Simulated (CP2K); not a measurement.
# PBE0/TZV2P-MOLOPT-PBE0-GTH (core potential) run of SF4 (sulfur tetrafluoride)

What is the energy change on altering one bond length of SF4 (sulfur tetrafluoride) at PBE0/TZV2P-MOLOPT-PBE0-GTH (core potential)? 

Program for the calculation: CP2K 2026.2.

1 further run of the same task is left out (it didn't finish).

**Experimental background.**

From NIST CCCBDB, for the gas: dipole moment 0.63 D.

How close the calculation comes is told below.

## 1. The molecule

SF4: 5 atoms, total charge 0, spin state singlet. SMILES: `FS(F)(F)F`. The shape is that of a PBE0-D4/def2-TZVP optimisation.

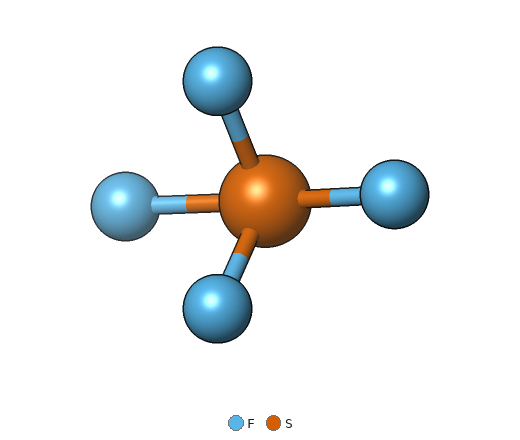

The structure, seen from a chosen angle (fluorine blue, sulfur orange).

## 2. A single-point energy at PBE0/TZV2P-MOLOPT-PBE0-GTH (core potential)

Input file molecule.xyz:

```xyz
5

F     -0.561200    -0.228000     1.172800
S      0.064000    -0.357400    -0.243000
F      1.536700    -0.462000     0.491400
F     -1.440100    -0.077300    -0.858200
F      0.400600     1.124600    -0.563100
```

Input file run.inp:

```
&GLOBAL
   PROJECT run
   RUN_TYPE ENERGY
   PRINT_LEVEL MEDIUM
&END GLOBAL

&FORCE_EVAL
   METHOD QS
   &DFT
      BASIS_SET_FILE_NAME BASIS_MOLOPT_UZH
      BASIS_SET_FILE_NAME BASIS_ADMM_UZH
      POTENTIAL_FILE_NAME POTENTIAL_UZH
      &QS
         METHOD GPW
         EPS_DEFAULT 1.0E-10
      &END QS
      &MGRID
         CUTOFF 400
         REL_CUTOFF 50
         NGRIDS 4
      &END MGRID
      &POISSON
         PERIODIC NONE
         POISSON_SOLVER MULTIPOLE
      &END POISSON
      &SCF
         SCF_GUESS ATOMIC
         EPS_SCF 1.0E-06
         MAX_SCF 40
         &OT
            MINIMIZER DIIS
            PRECONDITIONER FULL_ALL
         &END OT
         &OUTER_SCF
            EPS_SCF 1.0E-06
            MAX_SCF 10
         &END OUTER_SCF
      &END SCF
      &XC
         &XC_FUNCTIONAL
            &PBE
               SCALE_X 0.75
               SCALE_C 1.0
            &END PBE
         &END XC_FUNCTIONAL
         &HF
            FRACTION 0.25
            &SCREENING
               EPS_SCHWARZ 1.0E-09
            &END SCREENING
            &MEMORY
               MAX_MEMORY 1050
            &END MEMORY
         &END HF
      &END XC
      &AUXILIARY_DENSITY_MATRIX_METHOD
         ADMM_TYPE ADMMS
         EXCH_CORRECTION_FUNC PBEX
      &END AUXILIARY_DENSITY_MATRIX_METHOD
      &PRINT
         &MOMENTS
            PERIODIC F
            REFERENCE COM
            MAX_MOMENT 1
         &END MOMENTS
         &MO_CUBES
            NLUMO 1
            NHOMO -1
            WRITE_CUBE F
         &END MO_CUBES
         &HIRSHFELD OFF
         &END HIRSHFELD
      &END PRINT
   &END DFT
   &SUBSYS
      &CELL
         ABC 10 8.6 9
         PERIODIC NONE
      &END CELL
      &TOPOLOGY
         COORD_FILE_NAME molecule.xyz
         COORD_FILE_FORMAT XYZ
         &CENTER_COORDINATES
         &END CENTER_COORDINATES
      &END TOPOLOGY
      &KIND F
         BASIS_SET ORB TZV2P-MOLOPT-PBE0-GTH-q7
         BASIS_SET AUX_FIT admm-tzp-q7
         POTENTIAL GTH-PBE0-q7
      &END KIND
      &KIND S
         BASIS_SET ORB TZV2P-MOLOPT-PBE0-GTH-q6
         BASIS_SET AUX_FIT admm-tzp-q6
         POTENTIAL GTH-PBE0-q6
      &END KIND
   &END SUBSYS
&END FORCE_EVAL
```

Launch:

```console
$ OMP_NUM_THREADS=1 cp2k.psmp -i run.inp > run.out 2>&1
```

Log:

```text
CP2K| version string:                                       CP2K version 2026.2
[...]
 GLOBAL| Method name                                                        CP2K
[...]
 GLOBAL| Run type                                                         ENERGY
[...]
 DFT| Spin restricted Kohn-Sham (RKS) calculation                            RKS
 DFT| Multiplicity                                                             1
[...]
 DFT| Charge                                                                   0
[...]
 FUNCTIONAL| PBE:
 QS| Method:                                                                 GPW
[...]
 QS| Density cutoff [a.u.]:                                                200.0
[...]
 QS| Relative density cutoff [a.u.]:                                        25.0
[...]
                             - Atoms:                                          5
[...]
                             - Spherical basis functions:                    145
[...]
 Number of electrons:                                                         34
[...]
     1 OT DIIS     0.15E+00    2.2     0.12983209      -104.9650849290 -1.05E+02
[...]
    31 OT DIIS     0.15E+00    1.6     0.00000084      -106.9663745548 -8.46E-11
  *** SCF run converged in    31 steps ***
[...]
  Overlap energy of the core charge distribution:               0.00000001784853
  Self energy of the core charge distribution:               -286.31827716744590
  Core Hamiltonian energy:                                     78.21023937009313
  Hartree energy:                                             121.98529027437706
  Exchange-correlation energy:                                -15.99954914242355
  Hartree-Fock Exchange energy:                                -4.84407790721718
  Total energy:                                              -106.96637455476790
[...]
                     Mulliken Population Analysis
 #  Atom  Element  Kind  Atomic population                           Net charge
       1     F        1          7.134032                             -0.134032
       2     S        2          5.151414                              0.848586
       3     F        1          7.290109                             -0.290109
       4     F        1          7.290217                             -0.290217
       5     F        1          7.134227                             -0.134227
 # Total charge                             34.000000                 -0.000000
[...]
  Dipole moment [Debye]
    X=  0.9715466E-01 Y= -0.5259146E+00 Z= -0.3622543E+00  Total=      0.6459515
[...]
 HOMO - LUMO gap [eV] :    7.893888
 ENERGY| Total FORCE_EVAL ( QS ) energy [hartree]           -106.966374554767896
[...]
```

It took 51 s on 1 thread of Arm Neoverse V2, shared host; peak memory 0.82 GiB.

## 3. The distorted shape, same level

Input file run.inp:

```
&GLOBAL
  PROJECT_NAME run
  RUN_TYPE ENERGY
  PRINT_LEVEL MEDIUM
&END GLOBAL

&FORCE_EVAL
  METHOD QUICKSTEP
  &DFT
    BASIS_SET_FILE_NAME BASIS_MOLOPT_UZH
    BASIS_SET_FILE_NAME BASIS_ADMM_UZH
    POTENTIAL_FILE_NAME POTENTIAL_UZH
    CHARGE 0
    MULTIPLICITY 1
    &QS
      METHOD GPW
      EPS_DEFAULT 1.0E-10
    &END QS
    ! real-space grids
    &MGRID
      CUTOFF 400
      REL_CUTOFF 50
      NGRIDS 4
    &END MGRID
    &POISSON
      PERIODIC NONE
      POISSON_SOLVER MULTIPOLE
    &END POISSON
    ! SCF settings
    &SCF
      SCF_GUESS ATOMIC
      EPS_SCF 1.0E-06
      MAX_SCF 100
      ADDED_MOS 3
      &DIAGONALIZATION
        ALGORITHM STANDARD
      &END DIAGONALIZATION
      &MIXING
        METHOD DIRECT_P_MIXING
        ALPHA 0.4
      &END MIXING
    &END SCF
    &XC
      &XC_FUNCTIONAL
        &PBE
          SCALE_X 0.75
          SCALE_C 1.0
        &END PBE
      &END XC_FUNCTIONAL
      &HF
        FRACTION 0.25
        &SCREENING
          EPS_SCHWARZ 1.0E-09
          SCREEN_ON_INITIAL_P F
        &END SCREENING
        &INTERACTION_POTENTIAL
          POTENTIAL_TYPE COULOMB
        &END INTERACTION_POTENTIAL
        &MEMORY
          MAX_MEMORY 1050
        &END MEMORY
      &END HF
    &END XC
    &AUXILIARY_DENSITY_MATRIX_METHOD
      ADMM_TYPE ADMMS
      EXCH_CORRECTION_FUNC PBEX
    &END AUXILIARY_DENSITY_MATRIX_METHOD
    ! extra output
    &PRINT
      &MOMENTS
        PERIODIC F
        REFERENCE COM
        MAX_MOMENT 1
      &END MOMENTS
      &MO ON
        ENERGIES T
        OCCUPATION_NUMBERS T
        NDIGITS 6
        &EACH
          QS_SCF 0
        &END EACH
        ADD_LAST NUMERIC
      &END MO
      &HIRSHFELD OFF
      &END HIRSHFELD
    &END PRINT
  &END DFT
  ! structure
  &SUBSYS
    ! vacuum box
    &CELL
      ABC [angstrom] 10 8.8 9
      PERIODIC NONE
    &END CELL
    &COORD
      SCALED T
      F    0.43905000   0.42380994   0.61283333
      S    0.50157000   0.40910540   0.45552222
      F    0.64884000   0.39721903   0.53712222
      F    0.35116000   0.44093494   0.38716667
      F    0.54028000   0.60278097   0.41461944
    &END COORD
    &KIND F
      BASIS_SET ORB TZV2P-MOLOPT-PBE0-GTH-q7
      BASIS_SET AUX_FIT admm-tzp-q7
      POTENTIAL GTH-PBE0-q7
    &END KIND
    &KIND S
      BASIS_SET ORB TZV2P-MOLOPT-PBE0-GTH-q6
      BASIS_SET AUX_FIT admm-tzp-q6
      POTENTIAL GTH-PBE0-q6
    &END KIND
  &END SUBSYS
&END FORCE_EVAL
```

Launch:

```console
$ OMP_NUM_THREADS=1 cp2k.psmp run.inp > run.out
```

Log:

```text
CP2K| version string:                                       CP2K version 2026.2
[...]
 GLOBAL| Method name                                                        CP2K
[...]
 GLOBAL| Run type                                                         ENERGY
[...]
 DFT| Spin restricted Kohn-Sham (RKS) calculation                            RKS
 DFT| Multiplicity                                                             1
[...]
 DFT| Charge                                                                   0
[...]
 FUNCTIONAL| PBE:
 QS| Method:                                                                 GPW
[...]
 QS| Density cutoff [a.u.]:                                                200.0
[...]
 QS| Relative density cutoff [a.u.]:                                        25.0
[...]
                             - Atoms:                                          5
[...]
                             - Spherical basis functions:                    145
[...]
 Number of electrons:                                                         34
[...]
     1 P_Mix/Diag. 0.40E+00    2.2     1.01688257      -105.2772967299 -1.05E+02
[...]
    16 DIIS/Diag.  0.72E-06    1.5     0.00000065      -106.9453284921 -1.05E-11
  *** SCF run converged in    16 steps ***
[...]
  Overlap energy of the core charge distribution:               0.00000000957619
  Self energy of the core charge distribution:               -286.31827716744590
  Core Hamiltonian energy:                                     77.84434757250980
  Hartree energy:                                             122.25906400896042
  Exchange-correlation energy:                                -15.92046577009055
  Hartree-Fock Exchange energy:                                -4.80999714557866
  Total energy:                                              -106.94532849206870
[...]
                     Mulliken Population Analysis
 #  Atom  Element  Kind  Atomic population                           Net charge
       1     F        1          7.113010                             -0.113010
       2     S        2          5.082076                              0.917924
       3     F        1          7.263963                             -0.263963
       4     F        1          7.264003                             -0.264003
       5     F        1          7.276948                             -0.276948
 # Total charge                             34.000000                  0.000000
[...]
  Dipole moment [Debye]
    X= -0.1905910E+00 Y= -0.1567843E+01 Z= -0.2445969E-01  Total=      1.5795744
 ENERGY| Total FORCE_EVAL ( QS ) energy [hartree]           -106.945328492068697
[...]
```

It took 27 s on 1 thread of Arm Neoverse V2, shared host; peak memory 0.83 GiB.

## 4. Results

Level: PBE0/TZV2P-MOLOPT-PBE0-GTH (core potential).

| quantity | value |
| --- | --- |
| first shape: total energy | -106.96637 Eh |
| first shape: dipole moment | 0.65 D |
| first shape: HOMO energy | -9.90 eV |
| first shape: LUMO energy | -2.00 eV |
| first shape: HOMO–LUMO gap | 7.89 eV |
| distorted shape: total energy | -106.94533 Eh |
| distorted shape: dipole moment | 1.58 D |
| distorted shape: HOMO energy | -10.29 eV |
| distorted shape: LUMO energy | -3.35 eV |
| distorted shape: HOMO–LUMO gap | 6.94 eV |
| energy change with the S2–F5 bond stretched from 1.553 to 1.786 Å | 0.573 eV |

In words: With the S2–F5 bond stretched from 1.553 to 1.786 Å the energy rises by 0.57 eV (13.2 kcal/mol). Experiment gives 0.63 D for the dipole moment (NIST CCCBDB), so the computed value is 0.02 D (2.5 %) too high.
